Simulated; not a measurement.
# Optical spectrum of WSeS (model structure), level by level, part 2 of 2

Aim: to see which settings the spectrum of WSeS (model structure) depends on, and what each costs. The cell was made here by substitution or stacking, whether or not such a phase is known.

DFT, PBE, plane-wave PAW, default files, scalar-relativistic, independent-particle optical response without local fields.

So far. Step 4 (Sum at the mesh points, 16×16×1): The static polarisability stays at 7.15 Å and the least direct gap goes from 1.70 to 1.83 eV, in 55 % of the base run's time. Step 5 (Hybrid HSE06): The static polarisability goes from 7.15 to 5.50 Å and the least direct gap goes from 1.70 to 2.16 eV, at 9.9 times the base run's time. Part of this change is the error of a sum at mesh points without interpolation, not the method.

In doubt: masses and optical values from hybrid runs of this build are listed as unsure, which bears on optical spectra.

## 6. One more variant

In this try the input is made faulty on purpose, to show what that does.

This step: DFT, PBE, plane-wave PAW, default files, scalar-relativistic, independent-particle optical response without local fields.

The input, input.yaml:

```yaml
crystal:
  lattice:
    - [3.2517451307, 0.0, 0.0]
    - [-1.6258725654, 2.8160938898, 0.0]
    - [0.0, 0.0, 30.2642204952]
  atoms:
    - { symbol: W, position: [0.6666666667, 0.3333333333, 0.3139329017] }
    - { symbol: Se, position: [0.0, 0.0, 0.3705404012] }
    - { symbol: S, position: [0.0, 0.0, 0.2631270305] }
  periodic: [true, true, false]
kpoints:
  mp_grid: { grid: [9, 9, 1] }
scf:
  occupations: { method: fixed }
  max_iter: 100
hamiltonian:
  xc: pbe
  pseudopotentials: { kind: paw }
output:
  optics:
    e_range: [0, 20]
    de: 0.05
    sigma: 0.15
    nscf_kmesh: { grid: [18, 18, 1] }
    bands: { spectra_wanted_up_to: 20 }
basis:
  ecutrho_ratio: 1
```

Started as:

```bash
$ dft run input.yaml --threads 4 --pin off --max-ram 8192MiB --backend cpu --events-out ev --progress --plain --runs-dir out
```

Numbers of over 12 decimals in the logs are rounded to 6 here.

Output:

```text
Warning: basis.ecutrho_ratio = 1 (ecutrho = 420 eV) is below the records' recommended 1680 eV
settings of this run that can trade accuracy for cost: basis.ecutrho_ratio < 4. Do not mix this run's numbers with those of runs without the same settings; the input reference describes each key
[...]
Crystal: 3 atoms, lattice volume = 277.136 Å³
Basis set: ecut = 420 eV, 5525 PW (Γ)
Bands: 22, of which v1, the nominal top of the filled ones, is band 18 counted from 1 (17 counted from 0)
Symmetry: 6 space group operations
[...]
k-points: 12 of 81 (time reversal used)
[...]
SCF iter   1: F=—  HF=-16759.769435 eV  |F-HF|=—  |Δ(HF+E_count)|=         —  Δρ=4.04e-3  dr2=1.09e-1  ethr=1.77e-3  ⟨swp⟩=7.2  Hψ=1349  notcnv=0  defer=20
[...]
SCF iter  13: F=-16759.774603 eV  HF=-16759.774603 eV  |F-HF|=0.00e0  |Δ(HF+E_count)|=  1.46e-11  Δρ=3.26e-8  dr2=3.95e-12  ethr=1.00e-12  ⟨swp⟩=10.6  Hψ=1293  notcnv=0
SCF 1 converged in 13 iterations: F = -16759.774603 eV  dr2 = 3.95e-12
[...]
NSCF: frozen V_eff on 37 k-points
[...]
output.optics: what the bands over the 106 summed would add to eps1, eps2 and the energy-loss function is held between a lower and an upper bound (5 Lanczos steps). eps1, eps2 and their loss function (loss_summed_bands) are given on every row as the summed bands alone make them. Along an axis, on a row where the two bounds hold the loss function to about 1 % of the greater of itself and 0.5 % of |1/eps|, its cell (loss_completed) is given, with the completed eps1 and eps2 that it is formed of (a cell that is left empty reads nan in the table and null in the record). The two bounds hold it so along every axis on all 401 rows up to 20.000 eV. [rest of the remark cut]
SCF converged after 13 iterations
Free energy (F): -16759.774603 eV
[...]
Internal energy: -16759.774603 eV  (E = F + TS)
E sigma→0 (E₀):  -16759.774603 eV
Fermi energy:    -5.424162 eV
[...]
--- Band table (eV; the first three rows and the last of 12) ---
  k-point 0: bands = [... 14 lower, -7.6735, -6.6822, -6.6822, -5.4941, -2.5017, -2.5017, -2.2914, -2.2914]
  k-point 1: bands = [... 14 lower, -7.9562, -6.9288, -6.7482, -5.5871, -2.9186, -2.6595, -2.5330, -2.1312]
  k-point 2: bands = [... 14 lower, -7.9304, -7.1152, -7.0658, -6.0638, -3.3802, -2.8743, -2.4769, -1.5139]
  k-point 11: bands = [... 14 lower, -9.2295, -8.7149, -7.7342, -5.4242, -3.7216, -2.2836, -1.6693, -0.1812]
[...]
```

Wall time 50 s (4 threads of Intel Xeon Platinum 8375C at 2.90GHz (Ice Lake), shared host); peak memory 1.7 GiB; 3.2 min of CPU time.

Reading the cycles: dr2 is the Hartree energy of the density residual (eV), the measure of convergence; HF is the Harris–Foulkes estimate of the energy, which meets the free energy F at convergence.

The run finished. A setting was moved off its sound value on purpose, so it serves as a test and not as the result.

The fault put into the input: a density cutoff under four times the waves' (basis.ecutrho_ratio = 1).

The base run's input doesn't have this fault.

The static polarisability goes from 7.15 to 7.08 Å, the least direct gap stays at 1.70 eV, the onset stays at 1.70 eV and the strongest peak goes from 4.04 to 4.09 eV, at about the same cost.

The absorbance of the free sheet has structure finer than the step of the table below, so its rows give means over 1 eV, whole bins alone (the curve runs from 0 to 20 eV). Peaks (eV: height): sound run 3.0: 18.8, 4.0: 19.9, 5.3: 17.4, 6.4: 17.9, 7.0: 16.6, 8.2: 11.0, 10.8: 14.7; this run 3.0: 18.3, 4.1: 20.1, 5.4: 17.5, 6.5: 17.7, 8.2: 10.9, 10.7: 14.4.

The runs together. Table of absorbance of the free sheet by photon energy; means over each step:

```
photon energy (eV)  sound run (%)  this run (%)
                 1        0.00536       0.00500
                 2           4.32          4.33
                 3           16.6          16.2
                 4           17.0          16.7
                 5           15.2          15.1
                 6           15.9          15.9
                 7           13.3          13.8
                 8           10.0          10.1
                 9           9.97          10.1
                10           12.2          12.1
                11           13.3          13.1
                12           10.7          11.0
                13           9.53          9.46
                14           7.81          7.84
                15           6.36          6.35
                16           5.56          5.56
                17           4.38          4.43
                18           3.08          3.07
                19           2.22          2.29
```

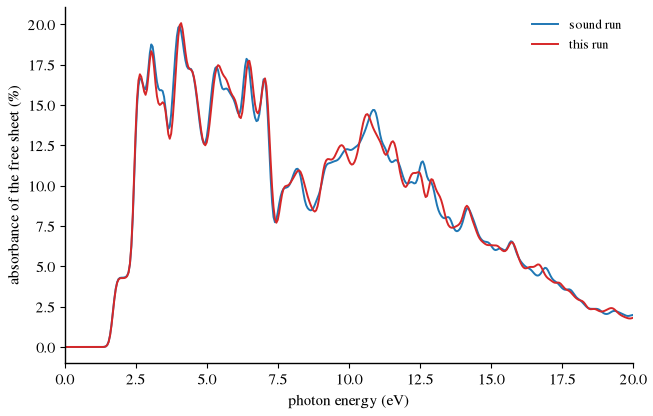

Absorbance of the free sheet, plotted against photon energy.

## 7. Biaxial strain, x +2.0 %, y +2.0 %

Deforming the cell changes overlaps and with them gaps and oscillator strengths.

input.yaml, the sections that differ from step 6:

```yaml
crystal:
  lattice:
    - [3.3167800333, 0.0, 0.0]
    - [-1.6583900167, 2.8724157676, 0.0]
    - [0.0, 0.0, 30.2642204952]
  atoms:
    - { symbol: W, position: [0.6666666667, 0.3333333333, 0.3139329017] }
    - { symbol: Se, position: [0.0, 0.0, 0.3705404012] }
    - { symbol: S, position: [0.0, 0.0, 0.2631270305] }
  periodic: [true, true, false]
scf:
  occupations: { method: fixed }
# kpoints, hamiltonian, output: as in step 6
# basis: removed
```

Output:

```text
[...]
Crystal: 3 atoms, lattice volume = 288.332 Å³
Basis set: ecut = 420 eV, 5753 PW (Γ)
Bands: 22, of which v1, the nominal top of the filled ones, is band 18 counted from 1 (17 counted from 0)
[...]
k-points: 12 of 81 (time reversal used)
[...]
SCF 1 converged in 12 iterations: F = -16757.974848 eV  dr2 = 4.78e-12
[...]
SCF converged after 12 iterations
Free energy (F): -16757.974848 eV
[...]
Fermi energy:    -5.402400 eV
[...]
(head of the table of spectra)
# eps_inf(xx yy zz) = 4.076274 4.076274 2.539500
# eps_inf_bands = all
# eps_inf_summed_bands(xx yy zz) = 4.068357 4.068357 2.532050
# eps_inf_completed(xx yy zz) = 4.076274 4.076274 2.539500
# k_sum = mesh_cells
# eps2_relative_error = 0.0005
# eps_inf_relative_error = 0.0039
# f_sum_n_eff(xx yy zz) = 23.443944 23.443944 23.538769 of n_electrons = 36.000000
# f_sum_n_eff_momentum_only(xx yy zz) = 22.107592 22.107592 22.182000
# n_bands = 104
# n_bands_set_by = photon_energy
# valid_up_to_ev = 27.505314
# evaluated_top_ev = 105.850000
# all_electron_strengths = true
# band_completion = completed
# lanczos_steps = 5
# wanted_up_to_ev = 20.000000
# change_inside_cells = 0.0003 (estimated)
```

It took 56 s on 4 threads; peak memory 1.7 GiB.

This step gave:

* static polarisability along x: 7.409 Å
* onset (0.5 % absorbance, or the direct gap if higher): 1.505 eV
* strongest absorbance peak: 2.793 eV
* peak absorbance: 20.84 %
* least direct gap on the mesh: 1.505 eV
* bands summed: 104
* spectra valid up to: 27.51 eV
* program's estimate of the k-sum error in Im epsilon: 0.05 %
* electrons in the f-sum: 23.44

The atoms keep their fractional positions in the strained cell; they aren't relaxed.

The absorbance of the free sheet has structure finer than the step of the table below, so its rows give means over 1 eV, whole bins alone (the curve runs from 0 to 20 eV). Peaks (eV: height): base run 3.0: 18.8, 4.0: 19.9, 5.3: 17.4, 6.4: 17.9, 7.0: 16.6, 8.2: 11.0, 10.8: 14.7; biaxial strain, x +2.0 %, y +2.0 % 2.8: 20.8, 3.9: 19.3, 5.2: 17.0, 6.2: 16.7, 10.7: 14.0.

The runs together. Table of absorbance of the free sheet by photon energy; means over each step:

```
photon energy (eV)  base run (%)  biaxial strain, x +2.0 %, y +2.0 % (%)
                 1       0.00536                                   0.168
                 2          4.32                                    5.53
                 3          16.6                                    16.2
                 4          17.0                                    16.2
                 5          15.2                                    14.9
                 6          15.9                                    15.0
                 7          13.3                                    11.8
                 8          10.0                                    9.18
                 9          9.97                                    10.2
                10          12.2                                    11.2
                11          13.3                                    12.6
                12          10.7                                    10.8
                13          9.53                                    8.69
                14          7.81                                    7.71
                15          6.36                                    6.11
                16          5.56                                    5.09
                17          4.38                                    4.15
                18          3.08                                    2.60
                19          2.22                                    2.06
```

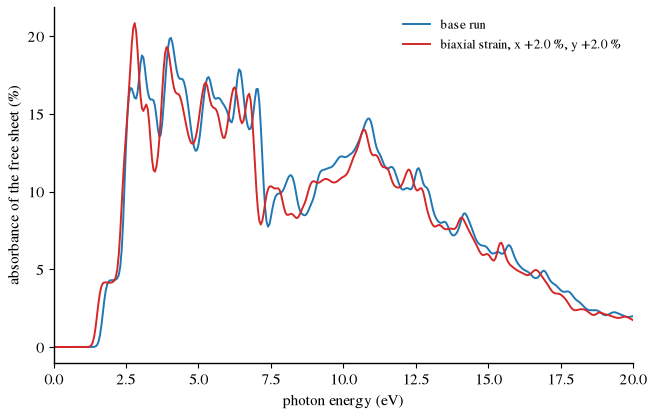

Absorbance of the free sheet, plotted against photon energy.

The static polarisability goes from 7.15 to 7.41 Å, the least direct gap goes from 1.70 to 1.51 eV, the onset goes from 1.70 to 1.51 eV and the strongest peak, at 4.04 eV before, now lies at 2.79 eV (another peak of like height takes the lead), at about the same cost.

## 8. Functional PBEsol

The cell stays as it is, so only the potential changes with the functional.

This step: DFT, PBEsol, plane-wave PAW, default files, scalar-relativistic, independent-particle optical response without local fields.

input.yaml: that of step 7 with these lines changed.

```diff
@@ -2,4 +2,4 @@
   lattice:
-    - [3.3167800333, 0.0, 0.0]
-    - [-1.6583900167, 2.8724157676, 0.0]
+    - [3.2517451307, 0.0, 0.0]
+    - [-1.6258725654, 2.8160938898, 0.0]
     - [0.0, 0.0, 30.2642204952]
@@ -15,3 +15,3 @@
 hamiltonian:
-  xc: pbe
+  xc: pbesol
   pseudopotentials: { kind: paw }
```

Output:

```text
[...]
Crystal: 3 atoms, lattice volume = 277.136 Å³
Basis set: ecut = 420 eV, 5525 PW (Γ)
Bands: 22, of which v1, the nominal top of the filled ones, is band 18 counted from 1 (17 counted from 0)
[...]
k-points: 12 of 81 (time reversal used)
[...]
SCF 1 converged in 13 iterations: F = -16567.835755 eV  dr2 = 6.15e-12
[...]
SCF converged after 13 iterations
Free energy (F): -16567.835755 eV
[...]
Fermi energy:    -5.482406 eV
[...]
(head of the table of spectra)
# eps_inf(xx yy zz) = 3.999831 3.999831 2.573297
# eps_inf_bands = all
# eps_inf_summed_bands(xx yy zz) = 3.991660 3.991660 2.565639
# eps_inf_completed(xx yy zz) = 3.999831 3.999831 2.573297
# k_sum = mesh_cells
# eps2_relative_error = 0.0007
# eps_inf_relative_error = 0.0039
# f_sum_n_eff(xx yy zz) = 23.461941 23.461941 23.575204 of n_electrons = 36.000000
# f_sum_n_eff_momentum_only(xx yy zz) = 22.123875 22.123875 22.209204
# n_bands = 100
# n_bands_set_by = photon_energy
# valid_up_to_ev = 27.690354
# evaluated_top_ev = 105.800000
# all_electron_strengths = true
# band_completion = completed
# lanczos_steps = 5
# wanted_up_to_ev = 20.000000
# change_inside_cells = 0.0004 (estimated)
```

Run time: 51 s. Hardware: 4 threads; peak memory 1.7 GiB; 3.3 min of CPU time.

Read-outs, printed or worked out from the files:

```
static polarisability along x                         : 7.225 Å
onset (0.5 % absorbance, or the direct gap if higher) : 1.692 eV
strongest absorbance peak                             : 4.010 eV
peak absorbance                                       : 19.87 %
least direct gap on the mesh                          : 1.692 eV
bands summed                                          : 100
spectra valid up to                                   : 27.69 eV
program's estimate of the k-sum error in Im epsilon   : 0.07 %
electrons in the f-sum                                : 23.46
```

The absorbance of the free sheet has structure finer than the step of the table below, so its rows give means over 1 eV, whole bins alone (the curve runs from 0 to 20 eV). Peaks (eV: height): base run 3.0: 18.8, 4.0: 19.9, 5.3: 17.4, 6.4: 17.9, 7.0: 16.6, 8.2: 11.0, 10.8: 14.7; functional PBEsol 3.1: 19.1, 4.0: 19.9, 5.3: 17.7, 6.4: 18.0, 7.0: 16.6, 8.2: 11.4, 10.8: 15.0.

The runs together. The absorbance of the free sheet by photon energy; means over each step:

```
photon energy (eV)  base run (%)  functional PBEsol (%)
                 1       0.00536                0.00642
                 2          4.32                   4.36
                 3          16.6                   16.8
                 4          17.0                   17.3
                 5          15.2                   15.3
                 6          15.9                   15.9
                 7          13.3                   13.2
                 8          10.0                   10.3
                 9          9.97                   10.1
                10          12.2                   12.3
                11          13.3                   13.2
                12          10.7                   10.5
                13          9.53                   9.29
                14          7.81                   7.63
                15          6.36                   6.24
                16          5.56                   5.47
                17          4.38                   4.28
                18          3.08                   3.07
                19          2.22                   2.17
```

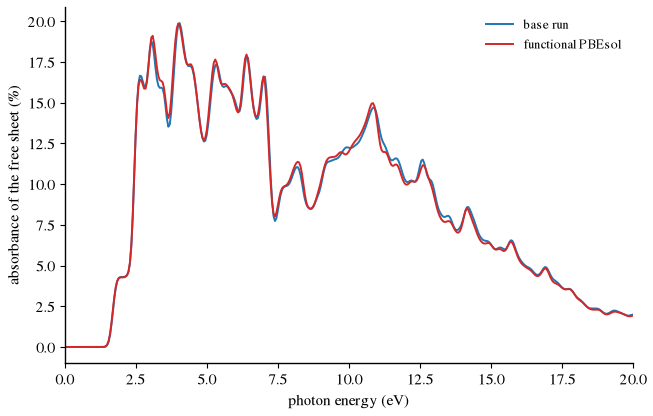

Absorbance of the free sheet, plotted against photon energy.

The static polarisability goes from 7.15 to 7.22 Å, the least direct gap goes from 1.70 to 1.69 eV, the onset goes from 1.70 to 1.69 eV and the strongest peak goes from 4.04 to 4.01 eV, at about the same cost.

## 9. Cost and result

Missteps, static runs and runs along another axis are left out of this table.

Times are for 4 threads of Intel Xeon Platinum 8375C at 2.90GHz (Ice Lake), shared host. The runs compared:

```
no.                                                run  static polarisability along x (Å)  least direct gap on the mesh (eV)     time  memory (GiB)
  1                                           spectrum                              7.150                              1.700     56 s           1.7
  2  sum at the mesh points, 16×16×1 (k not converged)                              7.149                              1.826     30 s           1.2
  3                     hybrid HSE06 (k not converged)                              5.496                              2.160  9.2 min           2.8
  4                 biaxial strain, x +2.0 %, y +2.0 %                              7.409                              1.505     56 s           1.7
  5                                  functional PBEsol                              7.225                              1.692     51 s           1.7
```

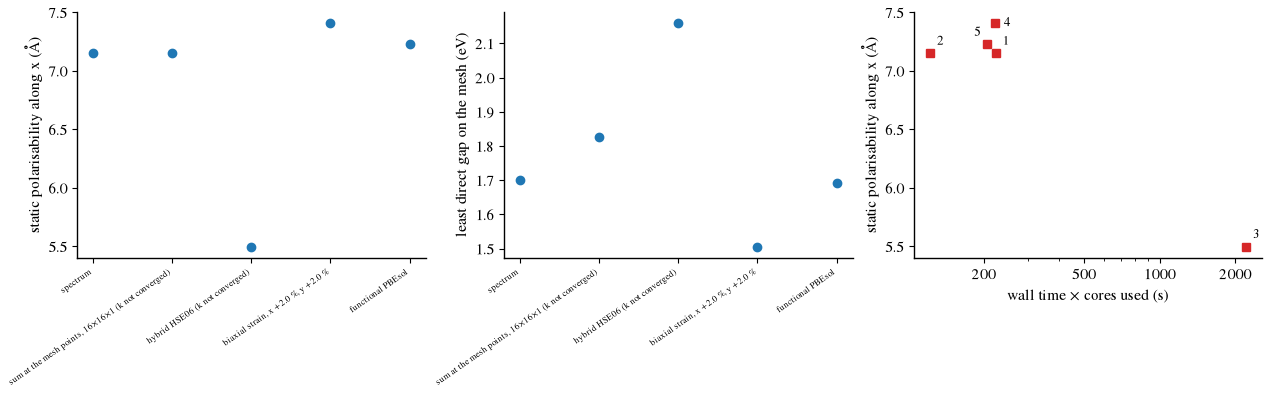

The series as plots; the last panel sets the first result against cost, with the runs numbered as in the table.

## 10. What came out

* static polarisability along x: 7.15 Å
* onset (0.5 % absorbance, or the direct gap if higher): 1.70 eV
* strongest absorbance peak: 4.04 eV
* peak absorbance: 19.9 %

What this shows: The static polarisability, missteps apart, moves most in “hybrid HSE06” (-23 %, partly through the sum over k), “biaxial strain, x +2.0 %, y +2.0 %” (+4 %) and “functional PBEsol” (+1 %). It changes by under 1 % in “sum at the mesh points, 16×16×1”. Lines 0.15 eV wide carry a tail of absorption under the direct gap, past the threshold already at 1.57 eV. Across the runs of step 9 the static polarisability along x runs from 5.50 Å (hybrid HSE06 (k not converged)) to 7.41 Å (biaxial strain, x +2.0 %, y +2.0 %), while the wall time spans a factor of 18. Excitons and phonon-assisted transitions are missing, and so are local fields; PBE gaps are as a rule too small, which pulls the onset down and the polarisability up. In the base run ε includes the program's bounded estimate of what the bands above those summed add. Spin-orbit coupling is left out although heavy atoms are present. In the base run the cell is 30.3 Å high, and the in-plane polarisability is (ε − 1) times that height over 4π; a run in another cell uses its own height.

[Logs are printed without paths, hosts, clocks, repeated set-up lines and the standing remarks that a program may print on its own settings, such as how far it seeks lower states.]

[Hosts, paths, dates, database ids (printed as entryN), source tags and the programs' standing remarks are cut or masked in the printed files.]
